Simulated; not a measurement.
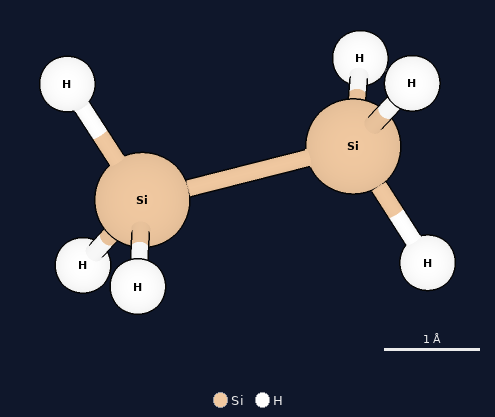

**Figure 1.** The starting structure (ball-and-stick view, seen at a tilt). Bond lengths as drawn: H–Si 1.49 Å and Si–Si 2.34 Å.

# Geometry relaxation, with input and output: Si₂H₆

Si₂H₆, computed with RKS PBE0-D4/def2-TZVP.

## Input file
```yaml
crystal:
  periodic: [false, false, false]
  atoms:
    - {symbol: Si, position_ang: [-0.986774, -0.697544, 0.592437]}
    - {symbol: Si, position_ang: [0.788209, 0.763997, 1.021645]}
    - {symbol: H, position_ang: [-1.867867, -0.145247, -0.471311]}
    - {symbol: H, position_ang: [-0.478810, -2.024194, 0.153954]}
    - {symbol: H, position_ang: [-1.796286, -0.881257, 1.827519]}
    - {symbol: H, position_ang: [0.267402, 2.078980, 1.483609]}
    - {symbol: H, position_ang: [1.602273, 0.981730, -0.203873]}
    - {symbol: H, position_ang: [1.668350, 0.204059, 2.082379]}
basis:
  gaussian: {orbitals: def2-TZVP}
hamiltonian: {xc: pbe0, dispersion: d4}
relax: {f_tol: 0.005, max_steps: 200}
```

Machine: 4 threads of Arm Neoverse V1, 23 GiB of memory available, shared host.

Run as:
```bash
dft run in.yaml --threads 4 --pin off --events-out ev --progress --plain --max-ram 9574MiB
```

## Output
```
Functional definition: PBE0
  name "PBE0"
  cite "Adamo & Barone, J. Chem. Phys. 110, 6158 (1999) doi:10.1063/1.478522"
  cite "Perdew, Burke & Ernzerhof, Phys. Rev. Lett. 77, 3865 (1996) doi:10.1103/PhysRevLett.77.3865"
  parent pbe
  parameter a = 0.25
  parameter kappa = 0.804
  parameter beta = 0.06672455060314922
  exchange = (1 - a)*pbe_x(kappa = kappa, mu = beta*pi^2/3) + a*exact_x
  correlation = pbe_c(beta = beta)
800 factors; their error is unknown
mean field evaluation 1: about -15845.7451 eV, gradient 1.1e1 eV
mean field evaluation 2: about -15846.0997 eV, gradient 4.7e0 eV
mean field evaluation 4: about -15846.1645 eV, gradient 1.9e-1 eV
mean field evaluation 8: about -15846.2304 eV, gradient 1.5e-2 eV
mean field -15846.23041977 eV, -582.3382269659 hartree, gradient 6.3e-5 eV, S^2 0.000000; 0 other end points of the search recorded, 0 dependent functions left out
the calculation of the forces begins
reference -15846.23045324 eV, -582.3382281957 hartree; 17, 17 occupied and 93, 93 virtual orbitals, 800 factors
relax step   1: F+E_penalty+E_count = -15846.33984809 eV  Δ(F+E_penalty+E_count) = +0.000e0 eV  max|allowed force component| = 2.636e-2 eV/Å  Δτ_max = 0.0000 Å  (20 SCF iters, accepted)
these checks for a lower state are left out or cut short: starts, cluster_reference, orbital_swaps, neighbouring_geometries, increment
800 factors; their error is unknown
mean field evaluation 16: about -15846.2305 eV, gradient 1.3e-4 eV
mean field -15846.23052269 eV, -582.3382307481 hartree, gradient 1.2e-5 eV, S^2 0.000000; 0 other end points of the search recorded, 0 dependent functions left out
the calculation of the forces begins
reference -15846.23055616 eV, -582.3382319781 hartree; 17, 17 occupied and 93, 93 virtual orbitals, 800 factors
relax step   2: F+E_penalty+E_count = -15846.33998015 eV  Δ(F+E_penalty+E_count) = -1.321e-4 eV  max|allowed force component| = 8.513e-3 eV/Å  Δτ_max = 0.0064 Å  (19 SCF iters, accepted)
these checks for a lower state are left out or cut short: starts, cluster_reference, orbital_swaps, neighbouring_geometries, increment
800 factors; their error is unknown
mean field -15846.23060459 eV, -582.3382337578 hartree, gradient 2.1e-5 eV, S^2 0.000000; 0 other end points of the search recorded, 0 dependent functions left out
the calculation of the forces begins
reference -15846.23063806 eV, -582.3382349877 hartree; 17, 17 occupied and 93, 93 virtual orbitals, 800 factors
relax step   3: F+E_penalty+E_count = -15846.34005543 eV  Δ(F+E_penalty+E_count) = -7.528e-5 eV  max|allowed force component| = 1.249e-3 eV/Å  Δτ_max = 0.0074 Å  (19 SCF iters, accepted)
800 factors; their error is unknown
mean field evaluation 32: about -15846.1639 eV, gradient 1.9e-1 eV
```

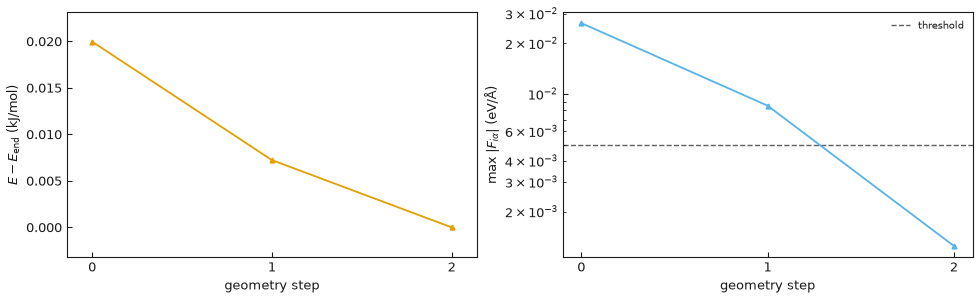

**Figure 2.** Progress of the relaxation, step by step (the first geometry is step 0 here and step 1 in the log). The atom that moves furthest after the best rigid fit is H7 (0.013 Å). By element the largest moves are H 0.013 Å, Si 0.005 Å. Over 2 geometry steps the energy falls by 0.02 kJ/mol. Largest force component: 0.026 eV/Å at the start, 0.0012 eV/Å at the end. (Atoms are counted from 1 in the order of the input.)

```
mean field -15846.23060459 eV, -582.3382337578 hartree, gradient 2.2e-5 eV, S^2 0.000000; 1 other end points of the search recorded, 0 dependent functions left out
the calculation of the forces begins
reference -15846.23063806 eV, -582.3382349877 hartree; 17, 17 occupied and 93, 93 virtual orbitals, 800 factors
Total energy: -15846.34008890 eV, -582.3422572319 hartree
Atom 0 at    -0.988112    -0.695047     0.596316 Å, force    -0.001249    -0.000658    -0.000055 eV/Å
Atom 1 at     0.787527     0.765016     1.024669 Å, force     0.000975     0.000693     0.000444 eV/Å
Atom 2 at    -1.865279    -0.141657    -0.470145 Å, force     0.000073     0.000218     0.000339 eV/Å
Atom 3 at    -0.473118    -2.017472     0.150278 Å, force     0.000435     0.000409    -0.000276 eV/Å
Atom 4 at    -1.800871    -0.891309     1.826729 Å, force    -0.000264    -0.000673    -0.000208 eV/Å
Atom 5 at     0.271205     2.083594     1.480464 Å, force     0.000307     0.000393    -0.000326 eV/Å
Atom 6 at     1.596085     0.970521    -0.206990 Å, force    -0.000282    -0.000689     0.000003 eV/Å
Atom 7 at     1.669061     0.206879     2.085038 Å, force     0.000006     0.000306     0.000079 eV/Å
Dipole moment:     0.000127    -0.000064    -0.000253 e Å
```

## Trajectory as extended XYZ (Å, eV, eV/Å), 3 frames, from step=1 to step=3
```
8
Properties=species:S:1:pos:R:3:forces:R:3 step=1 energy=-15846.33985
Si   -0.9868   -0.6975    0.5924   -0.0144   0.0264   0.0219
Si    0.7882    0.7640    1.0216    0.0051   0.0069   0.0090
H    -1.8679   -0.1452   -0.4713    0.0062  -0.0033  -0.0060
H    -0.4788   -2.0242    0.1540    0.0070  -0.0085  -0.0077
H    -1.7963   -0.8813    1.8275    0.0033  -0.0077  -0.0060
H     0.2674    2.0790    1.4836   -0.0026  -0.0040  -0.0016
H     1.6023    0.9817   -0.2039   -0.0034  -0.0078  -0.0093
H     1.6683    0.2041    2.0824   -0.0012  -0.0017  -0.0003
8
Properties=species:S:1:pos:R:3:forces:R:3 step=2 energy=-15846.33998
Si   -0.9874   -0.6950    0.5946   -0.0013   0.0019   0.0068
Si    0.7889    0.7644    1.0227   -0.0085   0.0012   0.0060
H    -1.8655   -0.1442   -0.4724    0.0009   0.0014   0.0000
H    -0.4760   -2.0201    0.1536    0.0026  -0.0048  -0.0033
H    -1.7981   -0.8845    1.8278   -0.0005  -0.0018  -0.0046
H     0.2666    2.0791    1.4834    0.0071   0.0017  -0.0020
H     1.5990    0.9769   -0.2066   -0.0012  -0.0018  -0.0009
H     1.6691    0.2039    2.0831    0.0009   0.0022  -0.0021
8
Properties=species:S:1:pos:R:3:forces:R:3 step=3 energy=-15846.34006
Si   -0.9881   -0.6950    0.5963   -0.0012  -0.0007  -0.0001
Si    0.7875    0.7650    1.0247    0.0010   0.0007   0.0004
H    -1.8653   -0.1417   -0.4701    0.0001   0.0002   0.0003
H    -0.4731   -2.0175    0.1503    0.0004   0.0004  -0.0003
H    -1.8009   -0.8913    1.8267   -0.0003  -0.0007  -0.0002
H     0.2712    2.0836    1.4805    0.0003   0.0004  -0.0003
H     1.5961    0.9705   -0.2070   -0.0003  -0.0007   0.0000
H     1.6691    0.2069    2.0850    0.0000   0.0003   0.0001
```

## Results in brief

| quantity | value |
| --- | --- |
| outcome | converged |
| total energy | −15846.3401 eV |
| mean-field energy | −15846.2306 eV |
| dispersion energy | −0.1095 eV |
| SCF solution under orbital rotations | stable |
| largest force (length of the vector) at the end | 0.001 eV/Å |
| dipole moment | 0.00 D |
| wall time | 2.9 s (CPU time 10 s) |
| peak memory | 0.51 GiB |
